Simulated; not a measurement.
# Single-point calculation, with input and output: AlGa3N4

- system: AlGa3N4 (P-43m, 8 atoms in the cell)
- method: DFT PBEsol, scalar-relativistic, plane waves, PAW, no spin polarisation

The structure derives from a Materials Project entry. It belongs to a series of runs on one base structure; here: band edges sought over the zone. Figures and captions count atoms from 1; the log counts them from 0 in places.

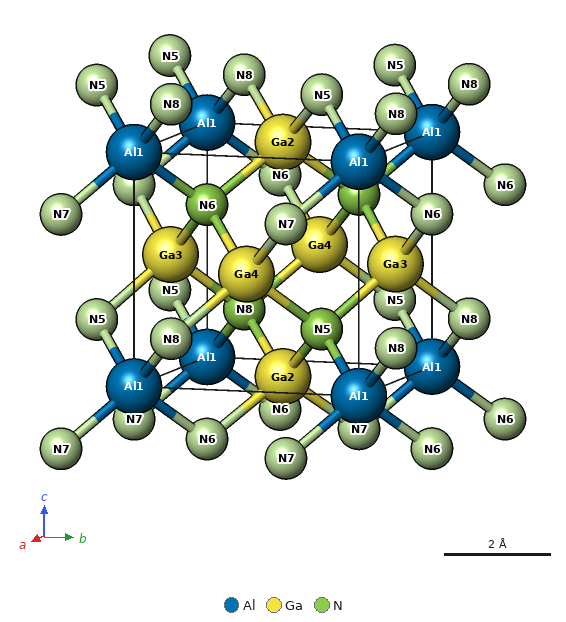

Figure 1. The structure as given in the input (ball-and-stick view of the cell of the calculation, seen slightly off an axis; neighbours outside the cell are drawn fainter; atoms are numbered from 1 in the order of the input). An atom can appear more than once, as a periodic image. Near neighbours in the periodic cell (some may lie outside the picture): Al has 4 N at 1.90 Å; Ga has 4 N at 1.95 Å; N has 1 Al at 1.90 Å and 3 Ga at 1.95 Å.

Results in brief:

| quantity | value |
| --- | --- |
| outcome | converged |
| space group (tolerance 0.01 Å) | P-43m (215) |
| electrons treated | 62 |
| free energy | −13274.4094 eV |
| Fermi energy | 10.050 eV |
| gap on the k-point mesh | 2.29 eV |
| gap on the band path | 2.29 eV |
| pressure | −0.01 GPa |
| largest force (length of the vector) | under 0.001 eV/Å |
| hardware | 4 threads of Oxide Virtual Turin-like (Zen 5), 32 GiB of memory available, shared host |
| wall time | 3.4 s (CPU time 11 s) |
| peak memory | 0.41 GiB |

Input file:
```yaml
crystal:
  lattice:
    - [4.467627936, 0.0, 0.0]
    - [0.0, 4.467627936, 0.0]
    - [0.0, 0.0, 4.467627936]
  atoms:
    - { symbol: Al, position: [0.0, 0.0, 0.0] }
    - { symbol: Ga, position: [0.5, 0.5, 0.0] }
    - { symbol: Ga, position: [0.5, 0.0, 0.5] }
    - { symbol: Ga, position: [0.0, 0.5, 0.5] }
    - { symbol: "N", position: [0.7550309208, 0.7550309208, 0.2449690792] }
    - { symbol: "N", position: [0.7550309208, 0.2449690792, 0.7550309208] }
    - { symbol: "N", position: [0.2449690792, 0.7550309208, 0.7550309208] }
    - { symbol: "N", position: [0.2449690792, 0.2449690792, 0.2449690792] }
basis:
  ecutwfc: 420
  xc_grid: 2
kpoints:
  mp_grid: { grid: [6, 6, 6] }
  band_path: { path: [VBM, CBM], npoints: 2 }
hamiltonian:
  xc: pbesol
scf:
  occupations: { method: gaussian, width: 0.01 }
output:
  forces: true
  stress: true
  eigenvalues: true
```

Command:
```bash
dft run input.yaml --threads 4 --pin off --max-ram 10240MiB --backend cpu --events-out ev --progress --plain --runs-dir out
```

Log:
```
Engine: dft, x86_64-unknown-linux-gnu
Pseudopotentials: kind: paw
Pseudopotential: Al, paw, valence charge 3, recommended cutoff 420 eV (normal), Al.paw
Pseudopotential: Ga, paw, valence charge 13, recommended cutoff 420 eV (normal), Ga.paw
Pseudopotential: N, paw, valence charge 5, recommended cutoff 420 eV (normal), N.paw
Functional definition: PBEsol
  exchange = pbesol_x
  correlation = pbesol_c
Crystal: 8 atoms, lattice volume = 89.173 Å³
Basis set: ecut = 420 eV, 1743 PW (Γ), exchange–correlation on 60×60×60 points (8 copies of the dense FFT grid, shifted against one another)
Bands: 39, of which v1, the nominal top of the filled ones, is band 31 counted from 1 (30 counted from 0)
Symmetry: 24 space group operations
Space group: P-43m (ITA 215), of the structure as read, at distance tolerance 4.5e-5 Å
k-points: 20 of 216 (time reversal used)
Non-local potential: Al, projectors of the file, l = 0: 2, l = 1: 2, l = 2: 1
Non-local potential: Ga, projectors of the file, l = 0: 2, l = 1: 2, l = 2: 3, l = 3: 1
Non-local potential: N, projectors of the file, l = 0: 2, l = 1: 2, l = 2: 1
PAW form: soft (Blöchl's): semilocal exchange-correlation on the pseudo side does not see the compensation charge
PAW frozen core: Al, regenerated for the run's functional, and the local potential with it (the file was generated under x = pbe(κ = 0.804, μ = 0.2195149727645171), c = pbe(β = 0.06672455060314922))
PAW frozen core: Ga, regenerated for the run's functional, and the local potential with it (the file was generated under x = pbe(κ = 0.804, μ = 0.2195149727645171), c = pbe(β = 0.06672455060314922))
PAW frozen core: N, regenerated for the run's functional, and the local potential with it (the file was generated under x = pbe(κ = 0.804, μ = 0.2195149727645171), c = pbe(β = 0.06672455060314922))
PAW one-centre angular grid: Al, 110 points (default); XC on 64 Gauss nodes
PAW one-centre angular grid: Ga, 590 points (default); XC on 64 Gauss nodes
PAW one-centre angular grid: N, 110 points (default); XC on 64 Gauss nodes
Initial density: superposition of atomic densities (neutral atoms: chi_scale 0, normalization atom), corrected by the library's trained network
Initial wavefunctions: pseudopotential atomic-orbital guess
Functional: x = pbesol(κ = 0.804, μ = 0.12345679012345678), c = pbesol(β = 0.046)
SCF iter   1: F=—  HF=-13274.444897 eV  |F-HF|=—  |Δ(HF+E_count)|=         —  Δρ=1.18e-2  dr2=1.23e-1  ethr=1.77e-3  ⟨swp⟩=6.3  Hψ=3102  notcnv=0
preconditioner: auto → Resta (q_TF=auto, 2.568 Å⁻¹)  ε∞=4.7  [insulator: Δε(μ)=2.204 eV  Ē_g=16.092 eV  σ=0.010 eV  W_gap=1.00  n_scr=26 (ndim 8)  ℏωp=31.0 eV  f_vac=0.000  D(μ)=0.00/eV (n_scr^D=0)  ε∞_Penn≈4.7]
SCF iter   2: F=—  HF=-13274.409919 eV  |F-HF|=—  |Δ(HF+E_count)|=   3.50e-2  Δρ=1.82e-3  dr2=2.92e-3  ethr=1.99e-4  ⟨swp⟩=2.1  Hψ=1211  notcnv=0  defer=67
SCF iter   3: F=—  HF=-13274.409465 eV  |F-HF|=—  |Δ(HF+E_count)|=   4.54e-4  Δρ=8.65e-4  dr2=5.78e-4  ethr=4.71e-6  ⟨swp⟩=2.2  Hψ=1135  notcnv=0  defer=67
SCF iter   4: F=—  HF=-13274.409455 eV  |F-HF|=—  |Δ(HF+E_count)|=   9.36e-6  Δρ=2.06e-4  dr2=3.66e-5  ethr=9.32e-7  ⟨swp⟩=2.9  Hψ=1439  notcnv=0  defer=67
SCF iter   5: F=—  HF=-13274.409363 eV  |F-HF|=—  |Δ(HF+E_count)|=   9.24e-5  Δρ=1.11e-4  dr2=6.76e-6  ethr=5.90e-8  ⟨swp⟩=2.0  Hψ=1327  notcnv=0  defer=67
SCF iter   6: F=-13274.409367 eV  HF=-13274.409366 eV  |F-HF|=4.06e-8  |Δ(HF+E_count)|=   3.52e-6  Δρ=1.22e-5  dr2=9.51e-8  ethr=1.61e-10  ⟨swp⟩=8.2  Hψ=3879  notcnv=0
SCF 1 converged in 6 iterations: F = -13274.409367 eV  dr2 = 9.51e-8
  greatest PAW one-centre occupation: 0.995 electrons in one spin orbital (limit 2), on the Ga atom at site 1 (counted from 0), in its partial waves of l = 2
```

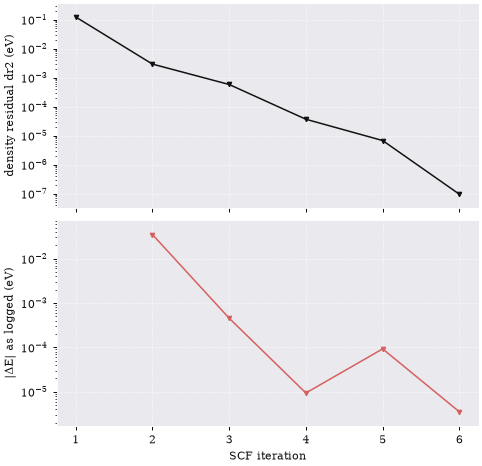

Figure 2. Convergence of the self-consistent field: density residual dr2 and size of the energy change against the SCF iteration. The residual falls at every step.

```
NSCF: frozen V_eff on 20 k-points
NSCF: frozen V_eff on 20 k-points
NSCF: frozen V_eff on 20 k-points
NSCF: frozen V_eff on 2 k-points
NSCF: frozen V_eff on 3 k-points
NSCF: frozen V_eff on 3 k-points
NSCF: frozen V_eff on 3 k-points
NSCF: frozen V_eff on 3 k-points
NSCF: frozen V_eff on 3 k-points
NSCF: frozen V_eff on 3 k-points
SCF converged after 6 iterations
Free energy (F): -13274.409367 eV
Harris-Foulkes:  -13274.409366 eV  (|F-HF|=4.06e-8)
Internal energy: -13274.409367 eV  (E = F + TS)
E sigma→0 (E₀):  -13274.409367 eV
Fermi energy:    10.050480 eV
--- Per-component energies (eV) ---
  E_band       = -19.289518
  E_kinetic    = 898.550804
  E_local      = -6510.066349  (includes V_loc(G=0)·N_el)
  E_nonlocal   = 1482.085807
  E_hartree    = 2976.729552
  E_xc         = -483.703607
  E_vxc        = -508.976573  (∫ρ·V_xc dr)
  E_paw        = -6805.492739  (= ΣΔE_a)
  E_vpaw       = -1334.335538  (= ΣTr[D̂ρ^β])
  E_aug_tail   = 0.000173  (compensation charges beyond the density's cutoff)
  E_ewald      = -4835.233475
  E_core_change = 2.720468  (= ΣΔE_core)
  E_smearing   = -0.000000  (= −TS)
  E_closure    = 0.000000  (closes the sum)
  Σ components = -13274.409367   (vs F -13274.409367, Δ=0.00e0)
--- Forces (eV/Å), atoms counted from 1 ---
  atom   1  Al    -0.00000000     0.00000000     0.00000000
  atom   2  Ga    -0.00000000     0.00000000    -0.00000000
  atom   3  Ga    -0.00000000     0.00000000     0.00000000
  atom   4  Ga    -0.00000000    -0.00000000    -0.00000000
  atom   5  N     -0.00001730    -0.00001730     0.00001730
  atom   6  N     -0.00001730     0.00001730    -0.00001730
  atom   7  N      0.00001730    -0.00001730    -0.00001730
  atom   8  N      0.00001730     0.00001730     0.00001730
  max |Σ_I F_I| component: 5.09e-17 eV/Å
--- Stress (GPa, compression-positive) ---
       -0.012026      -0.000000       0.000000
       -0.000000      -0.012026      -0.000000
        0.000000      -0.000000      -0.012026
  P = ⅓ Tr σ = -0.0120 GPa (-0.120 kbar)
--- Band table (eV; the first three rows and the last of 20) ---
  k-point 0: bands = ["-6.7741", "-5.5222", "-5.5222", "-5.5222", "-4.2871", "-4.2664", "-4.2664", "-4.2664", "-4.1867", "-4.1867", "-4.0511", "-4.0511", "-4.0511", "-4.0123", "-4.0123", "-3.9527", "-2.5341", "-2.5341", "-2.5341", "2.8195", "2.8195", "3.6215", "6.4241", "6.4241", "6.4241", "6.4302", "6.4302", "6.4302", "8.9056", "8.9056", "8.9056", "11.1953", "12.2385", "12.2385", "12.2385", "15.3496", "15.3496", "17.2890", "19.6661"]
  k-point 1: bands = ["-6.6623", "-5.5569", "-5.5237", "-5.5237", "-4.2822", "-4.2633", "-4.2633", "-4.2409", "-4.1813", "-4.1734", "-4.0817", "-4.0817", "-4.0499", "-4.0242", "-4.0122", "-3.9620", "-2.8283", "-2.4756", "-2.4756", "2.9355", "3.1164", "3.8160", "6.1139", "6.1473", "6.1473", "6.2075", "6.5686", "6.5686", "8.1771", "8.7175", "8.7175", "11.9451", "12.5533", "12.8276", "12.8276", "15.5709", "15.8418", "17.5651", "19.1291"]
  k-point 2: bands = ["-6.3627", "-5.6878", "-5.5266", "-5.5266", "-4.2512", "-4.2484", "-4.2484", "-4.1969", "-4.1482", "-4.1474", "-4.1474", "-4.1433", "-4.0445", "-4.0425", "-4.0130", "-3.9861", "-3.4169", "-2.3604", "-2.3604", "3.2364", "3.5804", "4.5045", "5.4654", "5.6746", "5.6746", "5.7376", "6.9610", "6.9610", "6.9741", "8.2182", "8.2182", "13.1065", "13.3427", "14.1606", "14.1606", "16.0467", "16.9202", "17.5902", "18.7193"]
  k-point 19: bands = ["-5.8586", "-5.6620", "-5.6620", "-5.6620", "-4.2755", "-4.2755", "-4.2755", "-4.2019", "-4.2019", "-4.0863", "-4.0863", "-4.0863", "-3.9852", "-3.9852", "-3.9852", "-3.0816", "-3.0816", "-3.0816", "-2.6140", "1.9600", "1.9600", "1.9600", "2.5771", "7.9082", "7.9082", "7.9082", "8.1515", "8.1515", "8.2210", "8.2210", "8.2210", "13.8253", "13.8253", "13.8253", "15.0864", "17.8157", "17.8157", "17.8157", "18.2094"]
```

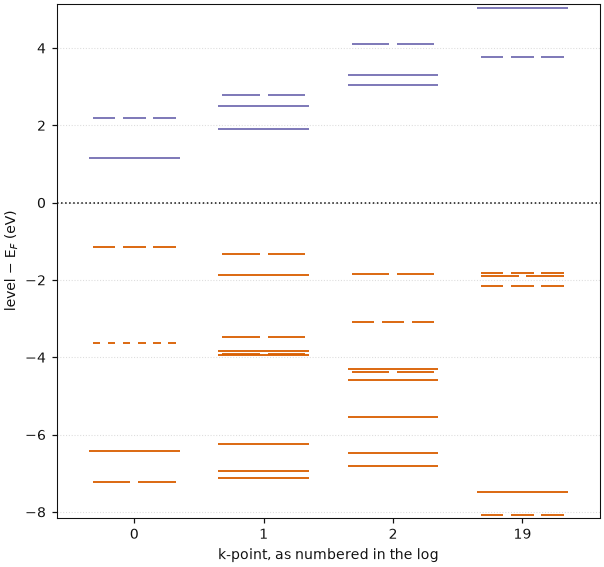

Figure 3. Kohn–Sham levels near the Fermi level (dotted) at the few k-points that the log prints; levels within 0.02 eV of each other stand side by side. Among these points the highest filled and lowest empty levels are 2.29 eV apart, which is the gap on the mesh.
